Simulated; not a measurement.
# C₂+ (quartet): PBE, BLYP, r2SCAN, B97M-V, PBE0, B3LYP, wB97M-V, B2PLYP over vertical gaps between states, def2-QZVPP

Aim: run C₂+ (quartet) with these functionals over vertical gaps between states, and hold them against the top wave-function level at the same points.

The runs use an electronic-structure code, Gaussian basis; def2-QZVPP, all electrons in the functionals, frozen cores in the correlation of double hybrids and RPA.

To be run: PBE, BLYP, r2SCAN, B97M-V, PBE0, B3LYP, wB97M-V, B2PLYP, at charge 1, quartet; charge 1, doublet; charge 1, sextet.

**1. The geometry**

The geometry is a PBE0/def2-TZVP stationary point (not a proven minimum).

2 atoms, charge 1, spin multiplicity 4.

Atoms are counted from 1 here; the program's logs count them from 0.

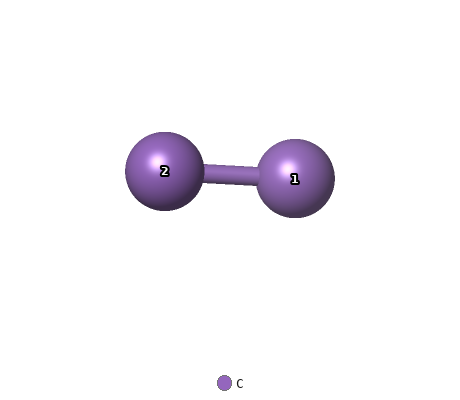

The structure; carbon purple; atoms are numbered from 1 in the order of the file.

No dispersion term is added; B97M-V, wB97M-V hold VV10 nonlocal correlation. B3LYP takes the VWN-RPA correlation.

The geometry shown and the zero of energy belong to the point charge 1, quartet. The yardstick, UCCSD(T), and other wave-function levels (R restricted, U unrestricted, valence and pair active spaces) come from earlier runs.

**2. PBE, charge 1, quartet**

Input file in.yaml:

```yaml
crystal:
  periodic: [false, false, false]
  atoms:
    - {symbol: C, position_ang: [0.000000, 0.000000, 0.000000]}
    - {symbol: C, position_ang: [0.000000, 0.000000, 1.401600]}
basis:
  gaussian: {orbitals: "def2-QZVPP.json"}
total_charge: 1
magnetization: {spin_polarized: true, initial_magnetization: 3}
hamiltonian: {xc: {name: PBE}}
output: {orbitals: {seedname: orbitals}}
```

Launch:

```console
$ dft run in.yaml --threads 1 --pin off --events-out ev --progress --plain --max-ram 2393MiB
```

The program printed:

```text
Functional definition: PBE
  name "PBE"
  cite "Perdew, Burke & Ernzerhof, Phys. Rev. Lett. 77, 3865 (1996) doi:10.1103/PhysRevLett.77.3865"
  parent pbe
  parameter kappa = 0.804
  parameter beta = 0.06672455060314922
  exchange = pbe_x(kappa = kappa, mu = beta*pi^2/3)
  correlation = pbe_c(beta = beta)
334 factors; their error is unknown
mean field evaluation 1: about -2050.5412 eV, gradient 1.8e1 eV
mean field evaluation 2: about -2051.5996 eV, gradient 1.0e1 eV
mean field evaluation 4: about -2052.1269 eV, gradient 9.5e-2 eV
mean field evaluation 8: about -2052.1235 eV, gradient 3.7e-3 eV
mean field evaluation 16: about -2051.1207 eV, gradient 6.4e0 eV
mean field -2052.12353437 eV, -75.4141489089 hartree, gradient 1.5e-5 eV, S^2 3.751513; 1 other end points of the search recorded, 0 dependent functions left out
reference -2052.12356224 eV, -75.4141499329 hartree; 7, 4 occupied and 107, 110 virtual orbitals, 334 factors
Total energy: -2052.12356224 eV, -75.4141499329 hartree
```

Run time: 1.8 s. Hardware: 1 thread of Arm Neoverse N1, shared host.

From the report: ⟨S²⟩ of the determinant 3.752 (pure quartet: 3.75).

**3. PBE, charge 1, doublet**

in.yaml: that of step 2 with these lines changed.

```diff
@@ -8,3 +8,3 @@
 total_charge: 1
-magnetization: {spin_polarized: true, initial_magnetization: 3}
+magnetization: {spin_polarized: true, initial_magnetization: 1}
 hamiltonian: {xc: {name: PBE}}
```

The command is unchanged.

The program printed, cut to the lines that bear on the results:

```text
Functional definition: PBE
  name "PBE"
  cite "Perdew, Burke & Ernzerhof, Phys. Rev. Lett. 77, 3865 (1996) doi:10.1103/PhysRevLett.77.3865"
  parent pbe
[...]
334 factors; their error is unknown
[...]
mean field -2051.71743294 eV, -75.3992249567 hartree, gradient 2.8e-6 eV, S^2 1.745138; 19 other end points of the search recorded, 0 dependent functions left out
reference -2051.71746125 eV, -75.3992259967 hartree; 6, 5 occupied and 108, 109 virtual orbitals, 334 factors
Total energy: -2051.71746125 eV, -75.3992259967 hartree
```

Run time: 18 s. Hardware: 1 thread of Arm Neoverse N1, shared host.

From the report: ⟨S²⟩ of the determinant 1.745 (pure doublet: 0.75). The determinant is far from a pure spin state, so its energy mixes those of several spin states (harmless only where they are near-degenerate, as at dissociation).

From charge 1, quartet: +0.406 eV.

**4. PBE, charge 1, sextet**

in.yaml: that of step 3 with these lines changed.

```diff
@@ -8,3 +8,3 @@
 total_charge: 1
-magnetization: {spin_polarized: true, initial_magnetization: 1}
+magnetization: {spin_polarized: true, initial_magnetization: 5}
 hamiltonian: {xc: {name: PBE}}
```

The command is unchanged.

The program printed:

```text
Functional definition: PBE
  name "PBE"
  cite "Perdew, Burke & Ernzerhof, Phys. Rev. Lett. 77, 3865 (1996) doi:10.1103/PhysRevLett.77.3865"
  parent pbe
  parameter kappa = 0.804
  parameter beta = 0.06672455060314922
  exchange = pbe_x(kappa = kappa, mu = beta*pi^2/3)
  correlation = pbe_c(beta = beta)
334 factors; their error is unknown
mean field evaluation 1: about -2045.5195 eV, gradient 2.2e1 eV
mean field evaluation 2: about -2046.9138 eV, gradient 1.2e1 eV
mean field evaluation 4: about -2047.6843 eV, gradient 5.0e-2 eV
mean field evaluation 8: about -2047.6795 eV, gradient 5.1e-3 eV
mean field evaluation 16: about -2047.6795 eV, gradient 7.1e-5 eV
mean field -2047.67953024 eV, -75.2508347692 hartree, gradient 1.0e-5 eV, S^2 8.750882; 2 other end points of the search recorded, 0 dependent functions left out
reference -2047.67957125 eV, -75.2508362762 hartree; 8, 3 occupied and 106, 111 virtual orbitals, 334 factors
Total energy: -2047.67957125 eV, -75.2508362762 hartree
```

Run time: 2.1 s. Hardware: 1 thread of Arm Neoverse N1, shared host.

From the report: ⟨S²⟩ of the determinant 8.751 (pure sextet: 8.75).

From charge 1, quartet: +4.444 eV.

**5. BLYP, charge 1, quartet**

in.yaml: that of step 4 with these lines changed.

```diff
@@ -8,4 +8,3 @@
 total_charge: 1
-magnetization: {spin_polarized: true, initial_magnetization: 5}
-hamiltonian: {xc: {name: PBE}}
-output: {orbitals: {seedname: orbitals}}
+magnetization: {spin_polarized: true, initial_magnetization: 3}
+hamiltonian: {xc: {name: BLYP}}
```

Same command.

The program printed:

```text
Functional definition: BLYP
  name "BLYP"
  cite "Becke, Phys. Rev. A 38, 3098 (1988) doi:10.1103/PhysRevA.38.3098"
  cite "Lee, Yang & Parr, Phys. Rev. B 37, 785 (1988) doi:10.1103/PhysRevB.37.785"
  parameter beta = 0.0042
  parameter a = 0.04918
  parameter b = 0.132
  parameter c = 0.2533
  parameter d = 0.349
  exchange = b88_x(beta = beta)
  correlation = lyp_c(a = a, b = b, c = c, d = d)
334 factors; their error is unknown
mean field evaluation 1: about -2052.8388 eV, gradient 1.9e1 eV
mean field evaluation 2: about -2053.9626 eV, gradient 1.1e1 eV
mean field evaluation 4: about -2054.6042 eV, gradient 1.0e-1 eV
mean field evaluation 8: about -2054.6009 eV, gradient 1.2e-2 eV
mean field evaluation 16: about -2054.3401 eV, gradient 1.9e0 eV
mean field -2054.60085410 eV, -75.5051887297 hartree, gradient 2.6e-6 eV, S^2 3.751944; 1 other end points of the search recorded, 0 dependent functions left out
reference -2054.60105935 eV, -75.5051962725 hartree; 7, 4 occupied and 107, 110 virtual orbitals, 334 factors
Total energy: -2054.60105935 eV, -75.5051962725 hartree
```

Run time: 2 s. Hardware: 1 thread of Arm Neoverse N1, shared host.

From the report: ⟨S²⟩ of the determinant 3.752 (pure quartet: 3.75).

**6. BLYP, charge 1, doublet**

in.yaml: that of step 5 with these lines changed.

```diff
@@ -8,3 +8,3 @@
 total_charge: 1
-magnetization: {spin_polarized: true, initial_magnetization: 3}
+magnetization: {spin_polarized: true, initial_magnetization: 1}
 hamiltonian: {xc: {name: BLYP}}
```

The command is unchanged.

The program printed, cut to the lines that bear on the results:

```text
Functional definition: BLYP
  name "BLYP"
  cite "Becke, Phys. Rev. A 38, 3098 (1988) doi:10.1103/PhysRevA.38.3098"
  cite "Lee, Yang & Parr, Phys. Rev. B 37, 785 (1988) doi:10.1103/PhysRevB.37.785"
[...]
334 factors; their error is unknown
[...]
mean field -2054.22852471 eV, -75.4915058769 hartree, gradient 4.2e-6 eV, S^2 1.748162; 17 other end points of the search recorded, 0 dependent functions left out
reference -2054.22873686 eV, -75.4915136735 hartree; 6, 5 occupied and 108, 109 virtual orbitals, 334 factors
Total energy: -2054.22873686 eV, -75.4915136735 hartree
```

Wall time 17 s (1 thread of Arm Neoverse N1, shared host).

From the report: ⟨S²⟩ of the determinant 1.748 (pure doublet: 0.75). The determinant is far from a pure spin state, so its energy mixes those of several spin states (harmless only where they are near-degenerate, as at dissociation).

From charge 1, quartet: +0.372 eV.

**7. BLYP, charge 1, sextet**

in.yaml: that of step 6 with these lines changed.

```diff
@@ -8,3 +8,3 @@
 total_charge: 1
-magnetization: {spin_polarized: true, initial_magnetization: 1}
+magnetization: {spin_polarized: true, initial_magnetization: 5}
 hamiltonian: {xc: {name: BLYP}}
```

Same command.

The program printed:

```text
Functional definition: BLYP
  name "BLYP"
  cite "Becke, Phys. Rev. A 38, 3098 (1988) doi:10.1103/PhysRevA.38.3098"
  cite "Lee, Yang & Parr, Phys. Rev. B 37, 785 (1988) doi:10.1103/PhysRevB.37.785"
  parameter beta = 0.0042
  parameter a = 0.04918
  parameter b = 0.132
  parameter c = 0.2533
  parameter d = 0.349
  exchange = b88_x(beta = beta)
  correlation = lyp_c(a = a, b = b, c = c, d = d)
334 factors; their error is unknown
mean field evaluation 1: about -2047.3500 eV, gradient 2.2e1 eV
mean field evaluation 2: about -2048.7699 eV, gradient 1.4e1 eV
mean field evaluation 4: about -2049.6979 eV, gradient 4.3e-2 eV
mean field evaluation 8: about -2049.6929 eV, gradient 5.2e-3 eV
mean field evaluation 16: about -2049.6929 eV, gradient 7.3e-5 eV
mean field -2049.69286061 eV, -75.3248232959 hartree, gradient 1.5e-5 eV, S^2 8.751031; 2 other end points of the search recorded, 0 dependent functions left out
reference -2049.69310807 eV, -75.3248323896 hartree; 8, 3 occupied and 106, 111 virtual orbitals, 334 factors
Total energy: -2049.69310807 eV, -75.3248323896 hartree
```

It took 2.3 s on 1 thread of Arm Neoverse N1, shared host.

From the report: ⟨S²⟩ of the determinant 8.751 (pure sextet: 8.75).

From charge 1, quartet: +4.908 eV.

**8. r2SCAN, charge 1, quartet**

in.yaml: that of step 7 with these lines changed.

```diff
@@ -8,3 +8,3 @@
 total_charge: 1
-magnetization: {spin_polarized: true, initial_magnetization: 5}
-hamiltonian: {xc: {name: BLYP}}
+magnetization: {spin_polarized: true, initial_magnetization: 3}
+hamiltonian: {xc: {name: r2SCAN}}
```

Same command.

The program printed:

```text
Functional definition: r2SCAN
  name "r2SCAN"
  cite "Furness, Kaplan, Ning, Perdew & Sun, J. Phys. Chem. Lett. 11, 8208 (2020) doi:10.1021/acs.jpclett.0c02405"
  cite "Furness, Kaplan, Ning, Perdew & Sun, J. Phys. Chem. Lett. 11, 9248 (2020) doi:10.1021/acs.jpclett.0c03077"
  parent r2scan
  parameter k0 = 0.174
  parameter k1 = 0.065
  parameter a1 = 4.9479
  exchange = r2scan_x(k0 = k0, k1 = k1, a1 = a1)
  correlation = r2scan_c
334 factors; their error is unknown
mean field evaluation 1: about -2052.4406 eV, gradient 1.6e1 eV
mean field evaluation 2: about -2053.3124 eV, gradient 7.5e0 eV
mean field evaluation 4: about -2053.5663 eV, gradient 8.1e-2 eV
mean field evaluation 8: about -2053.5604 eV, gradient 4.6e-3 eV
mean field evaluation 16: about -2053.5604 eV, gradient 1.1e-5 eV
mean field -2053.56035897 eV, -75.4669512388 hartree, gradient 1.1e-5 eV, S^2 3.753108; 2 other end points of the search recorded, 0 dependent functions left out
reference -2053.56036815 eV, -75.4669515763 hartree; 7, 4 occupied and 107, 110 virtual orbitals, 334 factors
Total energy: -2053.56036815 eV, -75.4669515763 hartree
```

Run time: 8 s. Hardware: 1 thread of Arm Neoverse N1, shared host.

From the report: ⟨S²⟩ of the determinant 3.753 (pure quartet: 3.75).

**9. r2SCAN, charge 1, doublet**

in.yaml: that of step 8 with these lines changed.

```diff
@@ -8,3 +8,3 @@
 total_charge: 1
-magnetization: {spin_polarized: true, initial_magnetization: 3}
+magnetization: {spin_polarized: true, initial_magnetization: 1}
 hamiltonian: {xc: {name: r2SCAN}}
```

The command is unchanged.

The program printed, cut to the lines that bear on the results:

```text
Functional definition: r2SCAN
  name "r2SCAN"
  cite "Furness, Kaplan, Ning, Perdew & Sun, J. Phys. Chem. Lett. 11, 8208 (2020) doi:10.1021/acs.jpclett.0c02405"
  cite "Furness, Kaplan, Ning, Perdew & Sun, J. Phys. Chem. Lett. 11, 9248 (2020) doi:10.1021/acs.jpclett.0c03077"
  parent r2scan
[...]
334 factors; their error is unknown
[...]
mean field -2053.25086672 eV, -75.4555776087 hartree, gradient 5.4e-6 eV, S^2 1.861808; 14 other end points of the search recorded, 0 dependent functions left out
reference -2053.25087588 eV, -75.4555779450 hartree; 6, 5 occupied and 108, 109 virtual orbitals, 334 factors
Total energy: -2053.25087588 eV, -75.4555779450 hartree
```

Wall time 38 s (1 thread of Arm Neoverse N1, shared host).

From the report: ⟨S²⟩ of the determinant 1.862 (pure doublet: 0.75). The determinant is far from a pure spin state, so its energy mixes those of several spin states (harmless only where they are near-degenerate, as at dissociation).

From charge 1, quartet: +0.309 eV.

**10. r2SCAN, charge 1, sextet**

in.yaml: that of step 9 with these lines changed.

```diff
@@ -8,3 +8,3 @@
 total_charge: 1
-magnetization: {spin_polarized: true, initial_magnetization: 1}
+magnetization: {spin_polarized: true, initial_magnetization: 5}
 hamiltonian: {xc: {name: r2SCAN}}
```

Launched as before.

The program printed:

```text
Functional definition: r2SCAN
  name "r2SCAN"
  cite "Furness, Kaplan, Ning, Perdew & Sun, J. Phys. Chem. Lett. 11, 8208 (2020) doi:10.1021/acs.jpclett.0c02405"
  cite "Furness, Kaplan, Ning, Perdew & Sun, J. Phys. Chem. Lett. 11, 9248 (2020) doi:10.1021/acs.jpclett.0c03077"
  parent r2scan
  parameter k0 = 0.174
  parameter k1 = 0.065
  parameter a1 = 4.9479
  exchange = r2scan_x(k0 = k0, k1 = k1, a1 = a1)
  correlation = r2scan_c
334 factors; their error is unknown
mean field evaluation 1: about -2048.3019 eV, gradient 1.9e1 eV
mean field evaluation 2: about -2049.5801 eV, gradient 8.6e0 eV
mean field evaluation 4: about -2049.9127 eV, gradient 6.4e-2 eV
mean field evaluation 8: about -2049.9085 eV, gradient 5.3e-3 eV
mean field evaluation 16: about -2049.9085 eV, gradient 9.9e-5 eV
mean field -2049.90847643 eV, -75.3327470308 hartree, gradient 3.2e-5 eV, S^2 8.751645; 2 other end points of the search recorded, 0 dependent functions left out
reference -2049.90848903 eV, -75.3327474939 hartree; 8, 3 occupied and 106, 111 virtual orbitals, 334 factors
Total energy: -2049.90848903 eV, -75.3327474939 hartree
```

Wall time 4.2 s (1 thread of Arm Neoverse N1, shared host).

From the report: ⟨S²⟩ of the determinant 8.752 (pure sextet: 8.75).

From charge 1, quartet: +3.652 eV.

**11. B97M-V, charge 1, quartet**

in.yaml: that of step 10 with these lines changed.

```diff
@@ -8,3 +8,3 @@
 total_charge: 1
-magnetization: {spin_polarized: true, initial_magnetization: 5}
-hamiltonian: {xc: {name: r2SCAN}}
+magnetization: {spin_polarized: true, initial_magnetization: 3}
+hamiltonian: {xc: {name: B97M-V}}
```

Same command.

The program printed, cut to the lines that bear on the results:

```text
Functional definition: B97M-V
  name "B97M-V"
  cite "Mardirossian & Head-Gordon, J. Chem. Phys. 142, 074111 (2015) doi:10.1063/1.4907719"
  cite "Becke, J. Chem. Phys. 107, 8554 (1997) doi:10.1063/1.475007"
  cite "Vydrov & Van Voorhis, J. Chem. Phys. 133, 244103 (2010) doi:10.1063/1.3521275"
  # Of w^i u^j: cxij and so on, Table III.
[...]
  gx(w, u) = cx00 + cx01*u + cx02*u^2 + (cx10 + cx11*u)*w
  gss(w, u) = css00 + css02*u^2 + css10*w + (css32*w^3 + css42*w^4)*u^2
  gos(w, u) = cos00 + cos01*u + cos03*u^3 + cos10*w + cos32*w^3*u^2
[...]
      + integral(e_c_pw_mod_opposite_spin*gos(b97_w_opposite, b97_u_opposite)) + vv10(b, c)
334 factors; their error is unknown
[...]
mean field -2055.04906552 eV, -75.5216601957 hartree, gradient 3.1e-5 eV, S^2 3.754092; 2 other end points of the search recorded, 0 dependent functions left out
reference -2055.04910908 eV, -75.5216617963 hartree; 7, 4 occupied and 107, 110 virtual orbitals, 334 factors
Total energy: -2055.04910908 eV, -75.5216617963 hartree
```

Wall time 9.5 s (1 thread of Arm Neoverse N1, shared host).

From the report: ⟨S²⟩ of the determinant 3.754 (pure quartet: 3.75).

**12. B97M-V, charge 1, doublet**

in.yaml: that of step 11 with these lines changed.

```diff
@@ -8,3 +8,3 @@
 total_charge: 1
-magnetization: {spin_polarized: true, initial_magnetization: 3}
+magnetization: {spin_polarized: true, initial_magnetization: 1}
 hamiltonian: {xc: {name: B97M-V}}
```

Launched as before.

The program printed, cut to the lines that bear on the results:

```text
Functional definition: B97M-V
  name "B97M-V"
  cite "Mardirossian & Head-Gordon, J. Chem. Phys. 142, 074111 (2015) doi:10.1063/1.4907719"
  cite "Becke, J. Chem. Phys. 107, 8554 (1997) doi:10.1063/1.475007"
  cite "Vydrov & Van Voorhis, J. Chem. Phys. 133, 244103 (2010) doi:10.1063/1.3521275"
  # Of w^i u^j: cxij and so on, Table III.
[...]
  gx(w, u) = cx00 + cx01*u + cx02*u^2 + (cx10 + cx11*u)*w
  gss(w, u) = css00 + css02*u^2 + css10*w + (css32*w^3 + css42*w^4)*u^2
  gos(w, u) = cos00 + cos01*u + cos03*u^3 + cos10*w + cos32*w^3*u^2
[...]
      + integral(e_c_pw_mod_opposite_spin*gos(b97_w_opposite, b97_u_opposite)) + vv10(b, c)
334 factors; their error is unknown
[...]
mean field -2054.39038502 eV, -75.4974541338 hartree, gradient 4.3e-6 eV, S^2 1.802204; 23 other end points of the search recorded, 0 dependent functions left out
reference -2054.39042827 eV, -75.4974557231 hartree; 6, 5 occupied and 108, 109 virtual orbitals, 334 factors
Total energy: -2054.39042827 eV, -75.4974557231 hartree
```

Wall time 92 s (1 thread of Arm Neoverse N1, shared host).

From the report: ⟨S²⟩ of the determinant 1.802 (pure doublet: 0.75). The determinant is far from a pure spin state, so its energy mixes those of several spin states (harmless only where they are near-degenerate, as at dissociation).

From charge 1, quartet: +0.659 eV.

**13. B97M-V, charge 1, sextet**

in.yaml: that of step 12 with these lines changed.

```diff
@@ -8,3 +8,3 @@
 total_charge: 1
-magnetization: {spin_polarized: true, initial_magnetization: 1}
+magnetization: {spin_polarized: true, initial_magnetization: 5}
 hamiltonian: {xc: {name: B97M-V}}
```

Same command.

The program printed, cut to the lines that bear on the results:

```text
Functional definition: B97M-V
  name "B97M-V"
  cite "Mardirossian & Head-Gordon, J. Chem. Phys. 142, 074111 (2015) doi:10.1063/1.4907719"
  cite "Becke, J. Chem. Phys. 107, 8554 (1997) doi:10.1063/1.475007"
  cite "Vydrov & Van Voorhis, J. Chem. Phys. 133, 244103 (2010) doi:10.1063/1.3521275"
  # Of w^i u^j: cxij and so on, Table III.
[...]
  gx(w, u) = cx00 + cx01*u + cx02*u^2 + (cx10 + cx11*u)*w
  gss(w, u) = css00 + css02*u^2 + css10*w + (css32*w^3 + css42*w^4)*u^2
  gos(w, u) = cos00 + cos01*u + cos03*u^3 + cos10*w + cos32*w^3*u^2
[...]
      + integral(e_c_pw_mod_opposite_spin*gos(b97_w_opposite, b97_u_opposite)) + vv10(b, c)
334 factors; their error is unknown
[...]
mean field -2050.59613927 eV, -75.3580181741 hartree, gradient 2.5e-5 eV, S^2 8.751942; 2 other end points of the search recorded, 0 dependent functions left out
reference -2050.59619635 eV, -75.3580202717 hartree; 8, 3 occupied and 106, 111 virtual orbitals, 334 factors
Total energy: -2050.59619635 eV, -75.3580202717 hartree
```

It took 8 s on 1 thread of Arm Neoverse N1, shared host.

From the report: ⟨S²⟩ of the determinant 8.752 (pure sextet: 8.75).

From charge 1, quartet: +4.453 eV.

**14. PBE0, charge 1, quartet**

in.yaml: that of step 13 with these lines changed.

```diff
@@ -8,3 +8,4 @@
 total_charge: 1
-magnetization: {spin_polarized: true, initial_magnetization: 5}
-hamiltonian: {xc: {name: B97M-V}}
+magnetization: {spin_polarized: true, initial_magnetization: 3}
+hamiltonian: {xc: {name: PBE0}}
+output: {orbitals: {seedname: orbitals}}
```

Launched as before.

The program printed:

```text
Functional definition: PBE0
  name "PBE0"
  cite "Adamo & Barone, J. Chem. Phys. 110, 6158 (1999) doi:10.1063/1.478522"
  cite "Perdew, Burke & Ernzerhof, Phys. Rev. Lett. 77, 3865 (1996) doi:10.1103/PhysRevLett.77.3865"
  parent pbe
  parameter a = 0.25
  parameter kappa = 0.804
  parameter beta = 0.06672455060314922
  exchange = (1 - a)*pbe_x(kappa = kappa, mu = beta*pi^2/3) + a*exact_x
  correlation = pbe_c(beta = beta)
334 factors; their error is unknown
mean field evaluation 1: about -2051.1803 eV, gradient 1.4e1 eV
mean field evaluation 2: about -2051.9358 eV, gradient 5.5e0 eV
mean field evaluation 4: about -2052.0691 eV, gradient 5.3e-2 eV
mean field evaluation 8: about -2052.0696 eV, gradient 3.5e-3 eV
mean field evaluation 16: about -2050.9405 eV, gradient 7.1e0 eV
mean field -2052.06960358 eV, -75.4121669889 hartree, gradient 2.6e-5 eV, S^2 3.752534; 2 other end points of the search recorded, 0 dependent functions left out
reference -2052.06962403 eV, -75.4121677403 hartree; 7, 4 occupied and 107, 110 virtual orbitals, 334 factors
Total energy: -2052.06962403 eV, -75.4121677403 hartree
```

Wall time 2.3 s (1 thread of Arm Neoverse N1, shared host).

From the report: ⟨S²⟩ of the determinant 3.753 (pure quartet: 3.75).

**15. PBE0, charge 1, doublet**

in.yaml: that of step 14 with these lines changed.

```diff
@@ -8,3 +8,3 @@
 total_charge: 1
-magnetization: {spin_polarized: true, initial_magnetization: 3}
+magnetization: {spin_polarized: true, initial_magnetization: 1}
 hamiltonian: {xc: {name: PBE0}}
```

Launched as before.

The program printed, cut to the lines that bear on the results:

```text
Functional definition: PBE0
  name "PBE0"
  cite "Adamo & Barone, J. Chem. Phys. 110, 6158 (1999) doi:10.1063/1.478522"
  cite "Perdew, Burke & Ernzerhof, Phys. Rev. Lett. 77, 3865 (1996) doi:10.1103/PhysRevLett.77.3865"
  parent pbe
[...]
334 factors; their error is unknown
[...]
mean field -2051.69992798 eV, -75.3985816611 hartree, gradient 3.8e-6 eV, S^2 1.851490; 10 other end points of the search recorded, 0 dependent functions left out
reference -2051.69994871 eV, -75.3985824230 hartree; 6, 5 occupied and 108, 109 virtual orbitals, 334 factors
Total energy: -2051.69994871 eV, -75.3985824230 hartree
```

Wall time 14 s (1 thread of Arm Neoverse N1, shared host).

From the report: ⟨S²⟩ of the determinant 1.851 (pure doublet: 0.75). The determinant is far from a pure spin state, so its energy mixes those of several spin states (harmless only where they are near-degenerate, as at dissociation).

From charge 1, quartet: +0.370 eV.

(Part 1 of 2 ends here.)
